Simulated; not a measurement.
## GaN: single-point calculation

The run: single-point calculation of GaN (P1, 8 atoms in the cell). Method and program: DFT, PBE, plane waves, PAW, no spin polarisation.

The structure derives from a Materials Project entry. Figures and captions count atoms from 1; the log counts them from 0 in places.

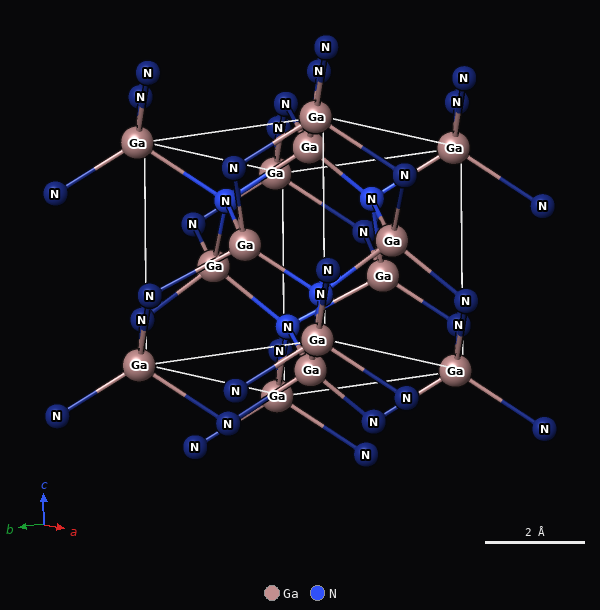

*The structure as given in the input (ball-and-stick view of the cell of the calculation, set on other vectors, seen at an oblique angle; neighbours outside the cell are drawn fainter). An atom can appear more than once, as a periodic image.*

**Results in brief**

```json
{"quantity": "outcome", "value": "converged"}
{"quantity": "space group (tolerance 0.01 Å)", "value": "P1 (1)"}
{"quantity": "electrons treated", "value": "72"}
{"quantity": "free energy", "value": "−16668.7996 eV"}
{"quantity": "Fermi energy", "value": "9.497 eV"}
{"quantity": "gap on the k-point mesh", "value": "0.57 eV"}
{"quantity": "pressure", "value": "6.23 GPa"}
{"quantity": "largest force (length of the vector)", "value": "8.208 eV/Å"}
{"quantity": "hardware", "value": "2 threads of Arm Neoverse V2, 24 GiB of memory available, shared host"}
{"quantity": "wall time", "value": "19 s (CPU time 38 s)"}
{"quantity": "peak memory", "value": "0.55 GiB"}
```

**Remarks**

Settings chosen away from the usual ones: scf.occupations.width removed; scf.occupations.method set to tetrahedron (from gaussian).

**The input**
```yaml
crystal:
  lattice:
    - [4.5453423616, 0.0297980857, 0.0177985501]
    - [-0.0297980857, -4.5867477402, 0.0150871288]
    - [-0.0177985501, 0.0150871288, -4.571177758]
  atoms:
    - { symbol: Ga, position: [0.0249859738, 0.0028895259, -0.021907162] }
    - { symbol: Ga, position: [0.5031019668, 0.4878105297, -0.002608354] }
    - { symbol: Ga, position: [0.4820920569, 0.0112779015, 0.5196531579] }
    - { symbol: Ga, position: [0.0059655087, 0.526239903, 0.5617692581] }
    - { symbol: "N", position: [0.7587080349, 0.7404017858, 0.7936921653] }
    - { symbol: "N", position: [0.2448006206, 0.2287362867, 0.6874553986] }
    - { symbol: "N", position: [0.2485563185, 0.7479796947, 0.2135418296] }
    - { symbol: "N", position: [0.7317895199, 0.2546643728, 0.2484037066] }
basis:
  ecutwfc: 420
kpoints:
  mp_grid: { grid: [6, 6, 6] }
hamiltonian:
  xc: pbe
scf:
  occupations: { method: tetrahedron }
output:
  forces: true
  eigenvalues: true
  stress: true
```

Run as:
```bash
dft run input.yaml --threads 2 --pin off --max-ram 5120MiB --backend cpu --events-out ev --progress --plain --runs-dir out
```

**What the program printed**
```
Warning: output.forces, output.stress, relax.cell or npt_langevin: where a Kohn–Sham band that disperses or a degenerate level is filled in part under the method tetrahedron, the forces or the stress that this run publishes need not agree with its energy (scf.occupations.method in the input reference, under Limitations); prefer a smearing scheme for the forces or the stress
Engine: dft, aarch64-unknown-linux-gnu
Pseudopotentials: kind: paw
Pseudopotential: Ga, paw, valence charge 13, recommended cutoff 420 eV (normal), Ga.paw
Pseudopotential: N, paw, valence charge 5, recommended cutoff 420 eV (normal), N.paw
Functional definition: PBE
  parameter kappa = 0.804
  parameter beta = 0.06672455060314922
  exchange = pbe_x(kappa = kappa, mu = beta*pi^2/3)
  correlation = pbe_c(beta = beta)
Crystal: 8 atoms, lattice volume = 95.295 Å³
Basis set: ecut = 420 eV, 1863 PW (Γ), exchange–correlation on 64×64×64 points (8 copies of the dense FFT grid, shifted against one another)
Bands: 44, of which v1, the nominal top of the filled ones, is band 36 counted from 1 (35 counted from 0)
Symmetry: 1 space group operations
Space group: P1 (ITA 1), of the structure as read, at distance tolerance 4.6e-5 Å
k-points: 112 of 216 (time reversal used)
Non-local potential: Ga, projectors of the file, l = 0: 2, l = 1: 2, l = 2: 3, l = 3: 1
Non-local potential: N, projectors of the file, l = 0: 2, l = 1: 2, l = 2: 1
PAW form: soft (Blöchl's): semilocal exchange-correlation on the pseudo side does not see the compensation charge
PAW one-centre angular grid: Ga, 590 points (default); XC on 64 Gauss nodes
PAW one-centre angular grid: N, 110 points (default); XC on 64 Gauss nodes
Initial density: superposition of atomic densities (neutral atoms: chi_scale 0, normalization atom), corrected by the library's trained network
Initial wavefunctions: pseudopotential atomic-orbital guess
Functional: x = pbe(κ = 0.804, μ = 0.2195149727645171), c = pbe(β = 0.06672455060314922)
SCF iter   1: F=—  HF=-16668.799407 eV  |F-HF|=—  |Δ(HF+E_count)|=         —  Δρ=2.17e-3  dr2=4.53e-3  ethr=1.77e-3  ⟨swp⟩=6.3  Hψ=18732  notcnv=0
preconditioner: auto → Resta (q_TF=auto, 2.604 Å⁻¹)  ε∞=5.0  [insulator: Δε(μ)=0.591 eV  Ē_g=16.072 eV  n_scr=26 (ndim 8)  ℏωp=32.3 eV  f_vac=0.003  ε∞_Penn≈5.0]
SCF iter   2: F=—  HF=-16668.799516 eV  |F-HF|=—  |Δ(HF+E_count)|=   1.10e-4  Δρ=1.16e-3  dr2=1.04e-3  ethr=6.30e-6  ⟨swp⟩=2.3  Hψ=10493  notcnv=0  defer=251
SCF iter   3: F=—  HF=-16668.799577 eV  |F-HF|=—  |Δ(HF+E_count)|=   6.04e-5  Δρ=4.77e-4  dr2=2.92e-4  ethr=1.44e-6  ⟨swp⟩=3.0  Hψ=9192  notcnv=0  defer=251
SCF iter   4: F=—  HF=-16668.799557 eV  |F-HF|=—  |Δ(HF+E_count)|=   2.00e-5  Δρ=1.18e-4  dr2=1.77e-5  ethr=4.05e-7  ⟨swp⟩=2.5  Hψ=6802  notcnv=0  defer=251
SCF iter   5: F=—  HF=-16668.799575 eV  |F-HF|=—  |Δ(HF+E_count)|=   1.84e-5  Δρ=6.28e-5  dr2=4.14e-6  ethr=2.46e-8  ⟨swp⟩=2.4  Hψ=9227  notcnv=0  defer=251
SCF iter   6: F=—  HF=-16668.799575 eV  |F-HF|=—  |Δ(HF+E_count)|=   3.28e-7  Δρ=1.92e-5  dr2=3.65e-7  ethr=5.75e-9  ⟨swp⟩=2.2  Hψ=9159  notcnv=0  defer=251
SCF iter   7: F=-16668.799575 eV  HF=-16668.799575 eV  |F-HF|=3.84e-8  |Δ(HF+E_count)|=   5.92e-8  Δρ=9.78e-6  dr2=9.32e-8  ethr=1.39e-10  ⟨swp⟩=6.4  Hψ=19276  notcnv=0
SCF 1 converged in 7 iterations: F = -16668.799575 eV  dr2 = 9.32e-8
  greatest PAW one-centre occupation: 0.996 electrons in one spin orbital (limit 2), on the Ga atom at site 2 (counted from 0), in its partial waves of l = 2
SCF converged after 7 iterations
Stability not checked: this state was not tested for a lower state beside it, because cold or Methfessel-Paxton smearing, or corrected tetrahedra, fill the levels in a way that the test cannot read (fill_not_monotonic; see scf.lower_state_search)
Free energy (F): -16668.799575 eV
Harris-Foulkes:  -16668.799575 eV  (|F-HF|=3.84e-8)
Internal energy: -16668.799575 eV  (E = F + TS)
E sigma→0 (E₀):  -16668.799575 eV
Fermi energy:    9.497085 eV
--- Per-component energies (eV) ---
  E_band       = -70.963363
  E_kinetic    = 985.128125
  E_local      = -8025.793082  (includes V_loc(G=0)·N_el)
  E_nonlocal   = 1896.657939
  E_hartree    = 3676.531473
  E_xc         = -514.154439
  E_vxc        = -534.948498  (∫ρ·V_xc dr)
  E_paw        = -8478.738291  (= ΣΔE_a)
  E_vpaw       = -1745.067238  (= ΣTr[D̂ρ^β])
  E_aug_tail   = -0.000083  (compensation charges beyond the density's cutoff)
  E_ewald      = -6208.431215
  E_smearing   = -0.000000  (= −TS)
  E_closure    = -0.000000  (closes the sum)
  Σ components = -16668.799575   (vs F -16668.799575, Δ=0.00e0)
--- Forces (eV/Å), atoms counted from 1 ---
  atom   1  Ga    -1.41384216    -1.12919919    -2.38004333
  atom   2  Ga    -0.44357452     0.12944037    -1.26168129
  atom   3  Ga     5.03301939     4.08740841     5.03273030
  atom   4  Ga    -0.66890274     0.60917680     4.75070858
  atom   5  N     -1.32170825    -1.21416230     2.00670706
  atom   6  N     -2.90247545    -3.50368513    -5.19983600
  atom   7  N      0.25634780     0.29047064    -2.30489099
  atom   8  N      1.46115800     0.73051014    -0.64375890
  max |Σ_I F_I| component: 6.46e-5 eV/Å
--- Stress (GPa, compression-positive) ---
       10.543552       6.911789       4.231733
        6.911788       8.918954       3.659400
        4.231733       3.659400      -0.773672
  P = ⅓ Tr σ = 6.2296 GPa (62.296 kbar)
--- Band table (eV; the first three rows and the last of 112) ---
  k-point 0: bands = ["-7.4100", "-6.4680", "-5.6087", "-5.2900", "-4.8374", "-4.7082", "-4.6708", "-4.6681", "-4.6198", "-4.4912", "-4.4728", "-4.4435", "-4.3830", "-4.3262", "-4.3005", "-4.2869", "-4.2727", "-4.2466", "-4.1798", "-4.1588", "-4.1436", "-2.6931", "-2.3451", "-2.2386", "2.6951", "2.9076", "3.2560", "5.8827", "6.0460", "6.3463", "6.5378", "6.9423", "7.1232", "8.9550", "9.0489", "9.4971", "10.0622", "11.2038", "12.3581", "13.4848", "14.9788", "15.3047", "15.6835", "18.0122"]
  k-point 1: bands = ["-7.3734", "-6.4608", "-5.5931", "-5.2747", "-4.8334", "-4.7017", "-4.6669", "-4.6585", "-4.6081", "-4.4892", "-4.4585", "-4.4473", "-4.3937", "-4.3387", "-4.3164", "-4.2983", "-4.2755", "-4.2551", "-4.1819", "-4.1608", "-4.1441", "-2.8191", "-2.4413", "-2.1773", "2.7666", "2.9557", "3.6249", "5.7032", "6.1029", "6.1667", "6.5407", "6.6650", "6.9237", "8.2267", "8.8057", "9.3316", "10.9088", "11.8845", "12.6996", "13.8482", "15.2475", "15.4580", "16.0016", "18.1455"]
  k-point 2: bands = ["-7.2995", "-6.4442", "-5.5588", "-5.2385", "-4.8258", "-4.6894", "-4.6642", "-4.6421", "-4.5744", "-4.4783", "-4.4641", "-4.4189", "-4.4028", "-4.3666", "-4.3394", "-4.3200", "-4.2877", "-4.2534", "-4.1809", "-4.1555", "-4.1328", "-3.3354", "-2.4240", "-2.0315", "2.9181", "3.0824", "4.4621", "5.3956", "5.7186", "6.0294", "6.1529", "6.6011", "6.8911", "7.1868", "8.4453", "8.9661", "12.0863", "13.1472", "13.5668", "14.6559", "15.5711", "15.9637", "16.6374", "17.5345"]
  k-point 111: bands = ["-7.1396", "-6.4850", "-5.5640", "-5.2891", "-4.8293", "-4.6773", "-4.6447", "-4.6208", "-4.6121", "-4.5143", "-4.4722", "-4.4608", "-4.4220", "-4.3305", "-4.3039", "-4.2693", "-4.2345", "-4.2104", "-4.1570", "-4.1505", "-3.1315", "-2.9883", "-2.8194", "-2.5978", "1.2820", "1.8937", "2.5486", "3.2101", "6.8847", "7.3624", "7.8980", "8.0103", "8.3698", "8.6134", "8.7409", "9.2739", "12.6732", "13.1725", "13.4283", "13.6903", "15.8063", "16.4252", "17.1803", "17.8346"]
```

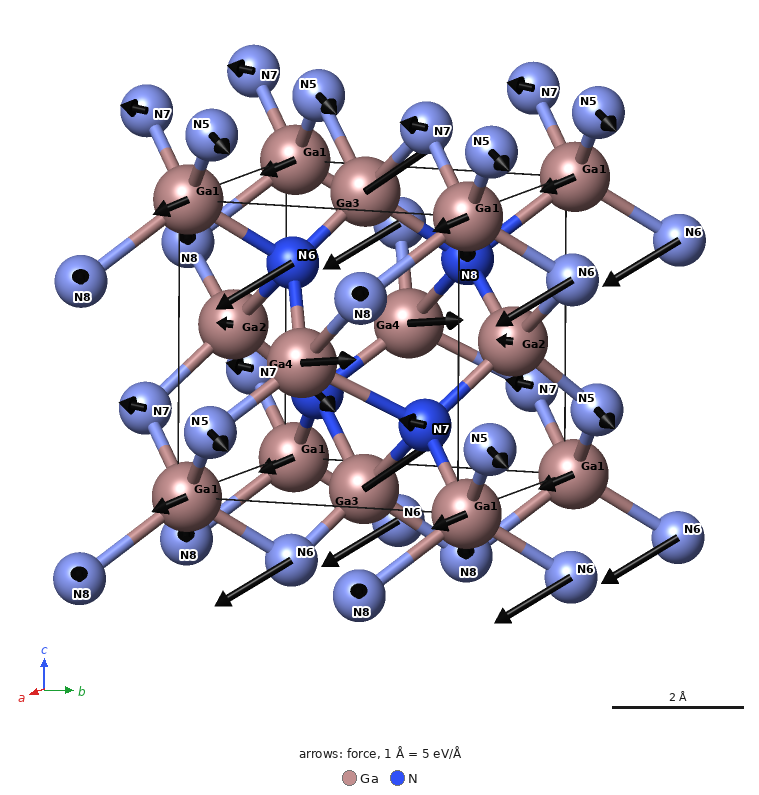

*Forces on the atoms as black arrows (ball-and-stick view of the cell of the calculation, set on other vectors, seen slightly off an axis; neighbours outside the cell are drawn fainter; atoms are numbered from 1 in the order of the input).*

The largest act on Ga3 (8.21 eV/Å); N6 (6.91 eV/Å); Ga4 (4.84 eV/Å); Ga1 (2.99 eV/Å), among others. The geometry is not a stationary point of this energy.
